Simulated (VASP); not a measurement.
# Neighbours in CeIn₃, shell by shell

CeIn₃, cubic, space group Pm3̄m (No. 221), a = 4.575 Å. Cell and atoms were relaxed with LDA in VASP.

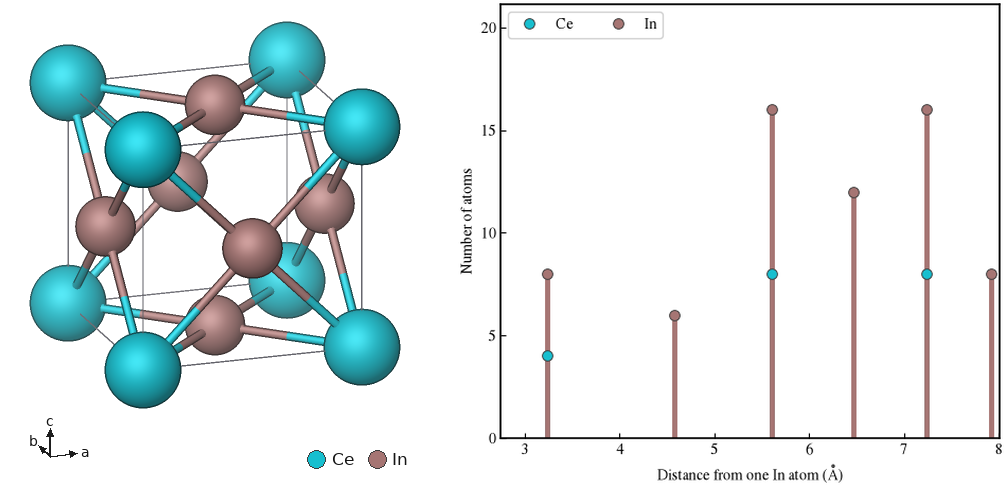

Counting outward from one In, the atoms come in shells: 4 Ce at 3.23 Å, 8 In at 3.23 Å, 6 In at 4.57 Å and 8 Ce at 5.60 Å. These are the distances at which a pair distribution function of the crystal peaks. The nearest other In atoms lie 3.23 Å away, 1.00 times as far as the first shell.

| distance (Å) | element | atoms |
| --- | --- | --- |
| 3.235 | Ce | 4 |
| 3.235 | In | 8 |
| 4.575 | In | 6 |
| 5.603 | Ce | 8 |
| 5.603 | In | 16 |
| 6.470 | In | 12 |
| 7.233 | Ce | 8 |
| 7.233 | In | 16 |
| 7.924 | In | 8 |

The run (VASP, cell relaxation, LDA, spin-polarised, CeIn3, 8 atoms, k-mesh 8×8×4, cutoff 450 eV) took 5.5 min on 8 MPI ranks of Intel Xeon 6975P-C (Granite Rapids), shared host.
